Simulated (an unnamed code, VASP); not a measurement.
# SbAs: VASP beside the unnamed code

Wanted: the spread between two codes on one cell, functional and k mesh.

Program: the unnamed code. Level of theory: plane waves, with VASP 6.6.1 beside it; single point at PBEsol. Results are calculated unless marked as measured.

### 1. Starting point

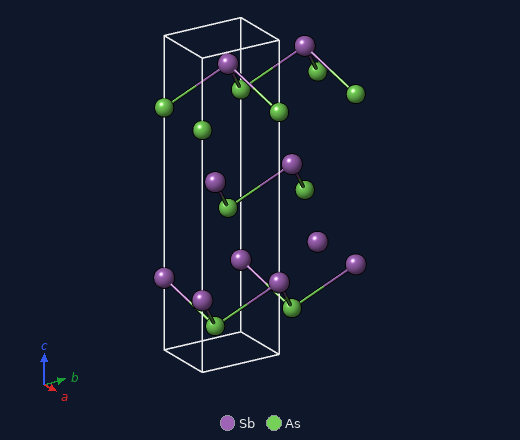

The cell as given, slightly off an axis (antimony purple, arsenic green). 1×2×1 cells are drawn. This picture shows the conventional cell, with its axes. Bonds to atoms that aren't drawn are left out. Some periodic images of atoms are drawn too.

Structure file:

```cif
data_structure
_symmetry_space_group_name_H-M 'R3m:H'
_symmetry_Int_Tables_number 160
_cell_length_a 4.0654
_cell_length_b 4.0654
_cell_length_c 11.1498
_cell_angle_alpha 90.000
_cell_angle_beta 90.000
_cell_angle_gamma 120.000
_cell_volume 159.59
loop_
_atom_site_label
_atom_site_type_symbol
_atom_site_symmetry_multiplicity
_atom_site_Wyckoff_symbol
_atom_site_fract_x
_atom_site_fract_y
_atom_site_fract_z
_atom_site_occupancy
Sb1 Sb 3 a 0.00000 0.00000 0.22910 1
As1 As 3 a 0.66667 0.33333 0.10423 1
```

### 2. VASP: single point, PBEsol

A single point gives forces, pressure and levels at one fixed geometry, so differences don't come from the geometry; what else differs is listed under the comparison.

Lines of VASP's logs that name or quote its potential files are left out.

INCAR reads:

```
SYSTEM = SbAs
PREC = Accurate
ENCUT = 400
EDIFF = 1E-05
NELM = 100
ISMEAR = 0
SIGMA = 0.05
LREAL = .FALSE.
ALGO = Normal
GGA = PS
NBANDS = 11
LORBIT = 11
LWAVE = .FALSE.
LCHARG = .FALSE.
KPAR = 4
```

POSCAR reads:

```
SbAs
1.0
    2.0327141219      1.1735880455      3.7165943000
   -2.0327141219      1.1735880455      3.7165943000
    0.0000000000     -2.3471760909      3.7165943000
Sb As
1 1
Direct
    0.7709015900      0.7709015900      0.7709015900
    0.2291004100      0.2291004100      0.2291004100
```

KPOINTS reads:

```
Automatic mesh
0
Gamma
6 6 6
0 0 0
```

PAW data sets: Sb and As (PBE family, release 64).

Command:

```
$ mpirun -np 4 vasp_std
```

Numbers of over 12 decimals in the logs are rounded to 6 here.

The program printed:

```text
[banner, memory and clock lines left out]
running    4 mpi-ranks, on    1 nodes
 distrk:  each k-point on    1 cores,    4 groups
 distr:  one band on    1 cores,    1 groups

 POSCAR found type information on POSCAR SbAs
 POSCAR found :  2 types and       2 ions
|                                                                             |
|               ----> ADVICE to this user running VASP <----                  |
|                                                                             |
|     You enforced a specific xc type in the INCAR file but a different       |
|     [... a line on the potential file left out ...]
|     I HOPE YOU KNOW WHAT YOU ARE DOING!                                     |
|                                                                             |

 LDA part: xc-table for (Slater+PW92), standard interpolation
 POSCAR, INCAR and KPOINTS ok, starting setup
 FFT: planning ... GRIDC
 FFT: planning ... GRID_SOFT
 FFT: planning ... GRID
 WAVECAR not read
 entering main loop
       N       E                     dE             d eps       ncg     rms          rms(c)
DAV:   1     0.268877706374E+02    0.26888E+02   -0.33713E+03   704   0.598E+02
DAV:   2    -0.809219131466E+01   -0.34980E+02   -0.33848E+02   945   0.102E+02
DAV:   3    -0.975793389042E+01   -0.16657E+01   -0.16598E+01   846   0.251E+01
DAV:   4    -0.976987088729E+01   -0.11937E-01   -0.11936E-01   815   0.261E+00
DAV:   5    -0.976998672658E+01   -0.11584E-03   -0.11584E-03   799   0.271E-01    0.304E+00
DAV:   6    -0.970526572069E+01    0.64721E-01   -0.21634E-01   761   0.161E+00    0.185E+00
DAV:   7    -0.969853679788E+01    0.67289E-02   -0.29865E-02   824   0.863E-01    0.629E-01
DAV:   8    -0.969699493198E+01    0.15419E-02   -0.37202E-03   749   0.296E-01    0.799E-02
DAV:   9    -0.969697862261E+01    0.16309E-04   -0.55808E-04   788   0.129E-01    0.438E-02
DAV:  10    -0.969698040765E+01   -0.17850E-05   -0.27838E-05   770   0.339E-02
   1 F= -.96969804E+01 E0= -.96965868E+01  d E =-.787242E-03
```

Hardware: 4 MPI ranks of AMD EPYC 7R43 (Zen 3), shared host.

OUTCAR, selected parts (step 2):

```text
ion  position               nearest neighbor table
   1  0.771  0.771  0.771-   2 2.73   2 2.73   2 2.73   2 3.30   2 3.30   2 3.30
   2  0.229  0.229  0.229-   1 2.73   1 2.73   1 2.73   1 3.30   1 3.30   1 3.30

  LATTYP: Found a trigonal (rhomboedric) cell.
 ALAT       =     4.3957148216
 COS(alpha) =     0.5723154261

 Subroutine GETGRP returns: Found  6 space group operations
 (whereof  6 operations were pure point group operations)

The static configuration has the point symmetry C_3v.

 Found     32 irreducible k-points:

   k-points           NKPTS =     32   k-points in BZ     NKDIM =     32   number of bands    NBANDS=     11

   dimension x,y,z NGX =    30 NGY =   30 NGZ =   30
   dimension x,y,z NGXF=    60 NGYF=   60 NGZF=   60

   ENCUT  =  400.0 eV  29.40 Ry    5.42 a.u.   7.17  7.17  7.17*2*pi/ulx,y,z

   NELECT =      10.0000    total number of electrons

 k-points in reciprocal lattice and weights: Automatic mesh
   0.00000000  0.00000000  0.00000000       0.005
   0.16666667  0.00000000  0.00000000       0.028
   0.33333333  0.00000000  0.00000000       0.028
   0.50000000  0.00000000  0.00000000       0.014
   0.16666667  0.16666667  0.00000000       0.028
   0.33333333  0.16666667  0.00000000       0.056
   0.50000000  0.16666667  0.00000000       0.056
  -0.33333333  0.16666667  0.00000000       0.056
  -0.16666667  0.16666667  0.00000000       0.028
[...]
-0.33333333  0.50000000  0.33333333       0.028
   0.50000000  0.50000000  0.50000000       0.005

 average (electrostatic) potential at core
       1 -86.9128       2 -48.8174

 E-fermi :   5.9543

 k-point     1 :       0.0000    0.0000    0.0000
  band No.  band energies     occupation
      1      -7.5688      2.00000
      2       0.5075      2.00000
      3       3.7767      2.00000
      4       4.2288      2.00000
      5       4.2288      2.00000
      6       7.8727      0.00000
      7       8.8669      0.00000
      8       8.8669      0.00000
      9      12.0248      0.00000
     10      12.0248      0.00000
    ...

 k-point     2 :       0.1667    0.0000    0.0000
  band No.  band energies     occupation
      1      -7.2514      2.00000
      2      -0.4953      2.00000
      3       3.7752      2.00000
      4       4.0717      2.00000
      5       4.3939      2.00000
      6       7.8034      0.00000
      7       8.2352      0.00000
      8       8.3992      0.00000
      9      11.1013      0.00000
     10      11.6882      0.00000
    ...

 k-point     3 :       0.3333    0.0000    0.0000
  band No.  band energies     occupation
      1      -6.3438      2.00000
      2      -2.4468      2.00000
      3       3.6578      2.00000
      4       3.8184      2.00000
      5       4.9882      2.00000
      6       6.6430      0.00000
      7       7.1096      0.00000
      8       7.5079      0.00000
      9      11.9986      0.00000
     10      13.0593      0.00000
    ...

  Total       -0.4433876     -0.4433876     -0.7760931     -0.0000000     -0.0000000      0.0000000
  in kB      -13.3538271    -13.3538271    -23.3741615     -0.0000000     -0.0000000      0.0000000
  external PRESSURE =     -16.6939386 kB  Pullay stress =       0.0000000 kB

  energy-cutoff  :      400.00
  volume of cell :       53.20
      direct lattice vectors                 reciprocal lattice vectors
     2.032714122  1.173588046  3.716594300     0.245976547  0.142014625  0.089687845
    -2.032714122  1.173588046  3.716594300    -0.245976547  0.142014625  0.089687845
     0.000000000 -2.347176091  3.716594300     0.000000000 -0.284029251  0.089687845

 POSITION                                       TOTAL-FORCE (eV/Angst)
 -----------------------------------------------------------------------------------
      0.00000      0.00000      8.59539         0.000000     -0.000000     -0.105918
      0.00000      0.00000      2.55442         0.000000      0.000000      0.105918
 -----------------------------------------------------------------------------------
    total drift:                               -0.000000     -0.000000     -0.000072

  FREE ENERGIE OF THE ION-ELECTRON SYSTEM (eV)
  ---------------------------------------------------
  free  energy   TOTEN  =        -9.6969804077 eV

  energy  without entropy=       -9.6961931652  energy(sigma->0) =       -9.69658679

 total charge
# of ion       s       p       d       tot
------------------------------------------
    1        1.229   1.097   0.041   2.367
    2        1.298   1.367   0.034   2.699
--------------------------------------------------
tot          2.527   2.464   0.075   5.066

[... 3 further parts left out ...]
```

The run ends at a pressure of -1.67 GPa, with forces up to 0.11 eV/Å.

### 3. The unnamed code: single point, PBEsol

The unnamed code runs on its default PAW (the set named soft_2) files.

The same cell, functional, mesh and smearing now go to the unnamed code, which takes its cutoff from its data sets.

input.yaml reads:

```yaml
crystal:
  lattice:
    - [2.0327141219, 1.1735880455, 3.7165943]
    - [-2.0327141219, 1.1735880455, 3.7165943]
    - [0.0, -2.3471760909, 3.7165943]
  atoms:
    - { symbol: Sb, position: [0.77090159, 0.77090159, 0.77090159] }
    - { symbol: As, position: [0.22910041, 0.22910041, 0.22910041] }
hamiltonian:
  xc: pbesol
  pseudopotentials: { kind: paw }
kpoints:
  mp_grid: { grid: [6, 6, 6] }
scf:
  occupations: { method: gaussian, width: 0.05 }
  n_extra_bands: 4
output:
  forces: true
  stress: true
  eigenvalues: true
  write_density: true
  write_potential: true
  elf: true
  volumetric_format: npy
```

Command:

```
$ dft run input.yaml --threads 2 --pin off --max-ram 4608MiB --backend cpu --events-out ev --progress --plain --runs-dir out
```

The program printed:

```text
scf.n_extra_bands = 4 over 15 filled bands (N_el = 30.0): the run solves 19 bands
Engine: dft, aarch64-unknown-linux-gnu
Pseudopotentials: kind: paw
Pseudopotential: Sb, paw, valence charge 15, recommended cutoff 420 eV (normal), Sb.paw
Pseudopotential: As, paw, valence charge 15, recommended cutoff 420 eV (normal), As.paw
Functional definition: PBEsol
  exchange = pbesol_x
  correlation = pbesol_c
Crystal: 2 atoms, lattice volume = 53.197 Å³
Basis set: ecut = 420 eV, 1027 PW (Γ), exchange–correlation on 60×60×60 points (8 copies of the dense FFT grid, shifted against one another)
Bands: 19, of which v1, the nominal top of the filled ones, is band 15 counted from 1 (14 counted from 0)
Symmetry: 6 space group operations
Space group: R3m (ITA 160), of the structure as read, at distance tolerance 3.8e-5 Å
k-points: 32 of 216 (time reversal used)
Non-local potential: Sb, projectors of the file, l = 0: 2, l = 1: 2, l = 2: 2, l = 3: 2
Non-local potential: As, projectors of the file, l = 0: 2, l = 1: 2, l = 2: 3, l = 3: 1
PAW form: soft (Blöchl's): semilocal exchange-correlation on the pseudo side does not see the compensation charge
PAW frozen core: Sb, regenerated for the run's functional, and the local potential with it (the file was generated under x = pbe(κ = 0.804, μ = 0.219515), c = pbe(β = 0.066725))
PAW frozen core: As, regenerated for the run's functional, and the local potential with it (the file was generated under x = pbe(κ = 0.804, μ = 0.219515), c = pbe(β = 0.066725))
PAW one-centre angular grid: Sb, 590 points (default); XC on 64 Gauss nodes
PAW one-centre angular grid: As, 590 points (default); XC on 64 Gauss nodes
Initial density: superposition of atomic densities (neutral atoms: chi_scale 0, normalization atom), corrected by the library's trained network
Initial wavefunctions: pseudopotential atomic-orbital guess
Functional: x = pbesol(κ = 0.804, μ = 0.123457), c = pbesol(β = 0.046)
SCF iter   1: F=—  HF=-11221.139853 eV  |F-HF|=—  |Δ(HF+E_count)|=         —  Δρ=3.09e-3  dr2=7.85e-3  ethr=1.77e-3  ⟨swp⟩=5.9  Hψ=3051  notcnv=0
preconditioner: auto → none  [insulator: Δε(μ)=0.496 eV  Ē_g=9.215 eV  σ=0.050 eV  W_gap=0.50  n_scr=14 (ndim 8)  ℏωp=16.1 eV  f_vac=0.006  D(μ)=0.63/eV (n_scr^D=0)  ε∞_Penn≈4.1]
SCF iter   2: F=—  HF=-11221.136789 eV  |F-HF|=—  |Δ(HF+E_count)|=   3.06e-3  Δρ=1.43e-3  dr2=1.68e-3  ethr=2.62e-5  ⟨swp⟩=1.9  Hψ=966  notcnv=0
SCF iter   3: F=—  HF=-11221.136499 eV  |F-HF|=—  |Δ(HF+E_count)|=   2.89e-4  Δρ=3.50e-4  dr2=1.02e-4  ethr=5.61e-6  ⟨swp⟩=2.1  Hψ=717  notcnv=0
SCF iter   4: F=—  HF=-11221.136479 eV  |F-HF|=—  |Δ(HF+E_count)|=   1.99e-5  Δρ=1.08e-4  dr2=5.06e-6  ethr=3.39e-7  ⟨swp⟩=2.0  Hψ=868  notcnv=0
SCF iter   5: F=—  HF=-11221.136481 eV  |F-HF|=—  |Δ(HF+E_count)|=   2.13e-6  Δρ=2.68e-5  dr2=1.66e-7  ethr=1.69e-8  ⟨swp⟩=2.0  Hψ=929  notcnv=0
SCF iter   6: F=-11221.136482 eV  HF=-11221.136482 eV  |F-HF|=4.25e-8  |Δ(HF+E_count)|=   2.52e-7  Δρ=1.03e-5  dr2=2.37e-8  ethr=3.33e-10  ⟨swp⟩=9.5  Hψ=4402  notcnv=0
SCF 1 converged in 6 iterations: F = -11221.136482 eV  dr2 = 2.37e-8
  greatest PAW one-centre occupation: 0.999 electrons in one spin orbital (limit 2), on the As atom at site 1 (counted from 0), in its partial waves of l = 2
SCF converged after 6 iterations
Free energy (F): -11221.136482 eV
Harris-Foulkes:  -11221.136482 eV  (|F-HF|=4.25e-8)
Internal energy: -11221.135697 eV  (E = F + TS)
E sigma→0 (E₀):  -11221.136090 eV
Entropy (-TS):   -0.000784 eV (-0.392 meV/atom)
Fermi energy:    9.678617 eV
--- Per-component energies (eV) ---
  E_band       = -418.448926
  E_kinetic    = 309.125297
  E_local      = -3357.176568  (includes V_loc(G=0)·N_el)
  E_nonlocal   = -304.666910
  E_hartree    = 1685.484598
  E_xc         = -215.842369
  E_vxc        = -175.350397  (∫ρ·V_xc dr)
  E_paw        = -6291.663326  (= ΣΔE_a)
  E_vpaw       = -261.346145  (= ΣTr[D̂ρ^β])
  E_aug_tail   = 0.000006  (compensation charges beyond the density's cutoff)
  E_ewald      = -3047.694711
  E_core_change = 1.298286  (= ΣΔE_core)
  E_smearing   = -0.000784  (= −TS)
  E_closure    = 0.000000  (closes the sum)
  Σ components = -11221.136482   (vs F -11221.136482, Δ=0.00e0)
--- Forces (eV/Å), atoms counted from 1 ---
  atom   1  Sb     0.00000000    -0.00000000    -0.04878829
  atom   2  As    -0.00000000     0.00000000     0.04879814
  max |Σ_I F_I| component: 9.85e-6 eV/Å
--- Stress (GPa, compression-positive) ---
       -1.554405       0.000000       0.000000
        0.000000      -1.554405      -0.000000
        0.000000      -0.000000      -2.455782
  P = ⅓ Tr σ = -1.8549 GPa (-18.549 kbar)
--- Band table (eV; the first three rows and the last of 32) ---
  k-point 0: bands = [... 11 lower, 4.2073, 7.5043, 7.9642, 7.9642, 11.6282, 12.6011, 12.6011, 15.8140]
  k-point 1: bands = [... 11 lower, 3.2168, 7.5065, 7.8089, 8.1184, 11.5433, 11.9664, 12.1262, 14.8720]
  k-point 2: bands = [... 11 lower, 1.2786, 7.3869, 7.5591, 8.7108, 10.3648, 10.8436, 11.2302, 15.7665]
  k-point 31: bands = [... 11 lower, 0.5526, 8.2881, 8.2881, 9.1108, 10.4426, 10.4426, 11.2433, 16.8727]
```

Elapsed: 2.5 s, on 2 threads of Arm Neoverse V2, shared host; peak memory 0.34 GiB; 4.3 s of CPU time.

The run ends at a pressure of -1.85 GPa, with forces up to 0.049 eV/Å.

### 4. Comparison

Known differences besides the PAW data sets themselves: the data sets hold 30 valence electrons in the unnamed code (default PAW (the set named soft_2) files) and 10 in VASP; the cutoff is 420 eV in the unnamed code and 400 eV in VASP; the unnamed code makes its cores anew for this functional, VASP keeps those of its PBE data sets; VASP leaves aspherical gradient terms in its spheres out (LASPH is not set), the unnamed code keeps them. Total energies have different zeros and are not compared.

Compared:

```csv
quantity,unnamed code,VASP,difference
pressure (GPa),-1.85,-1.67,-0.19
```

Forces (eV/Å; atoms numbered as in POSCAR):

```csv
atom,"unnamed code x, y, z","VASP x, y, z"
Sb1,"0.000, 0.000, -0.049","0.000, 0.000, -0.106"
As2,"0.000, 0.000, 0.049","0.000, 0.000, 0.106"
```

The forces differ by 33 meV/Å r.m.s., which is 53.9 % of the r.m.s. force of 0.06 eV/Å (both taken over all components).

### 5. Looking for the cause

The difference is large enough to ask for its cause, so further runs change the set-up of one program at a time, as the table lists.

```csv
run,r.m.s. force difference (meV/Å)
as above,33
"cores kept as stored, as VASP does, whose cores stay as stored",32
The unnamed code's all-electron LAPW method,33
The unnamed code's larger PAW set (cutoff 580 eV),33
norm-conserving potentials (cutoff 1143 eV),29
```

Wall times of the further runs, in the table's order: the unnamed code 1.8 s, the unnamed code 11 s, the unnamed code 3.2 s and the unnamed code 5 s, on 2 threads of Arm Neoverse V2, shared host.

### 6. What came out

```json
{
 "r.m.s. force difference (single point, PBEsol)": "33 meV/Å"
}
```

**Reading.** The r.m.s. force difference is 33 meV/Å (single point, PBEsol), beyond the 12 meV/Å picked in this series as the mark of a large difference. For single point, PBEsol: no further run halves the r.m.s. force difference; only the unnamed code's side was varied, and the unnamed code's runs with other potentials lie closer to each other than to VASP, which for this quantity points to VASP's side; this was not tested here. The all-electron run, which needs no data set, lies 33 meV/Å from VASP, against 33 for the unnamed code's PAW result. Differences of this kind measure data sets and numerical settings, not the functional's error against experiment.

[Lines on the potential files, build, host, timing and source positions are cut from VASP's logs without a mark.]

[Logs are printed without paths, hosts, clocks, repeated set-up lines and the standing remarks that a program may print on its own settings, such as how far it seeks lower states.]

[Hosts, paths, dates, database ids (printed as entryN), source tags and the programs' standing remarks are cut or masked in the printed files.]
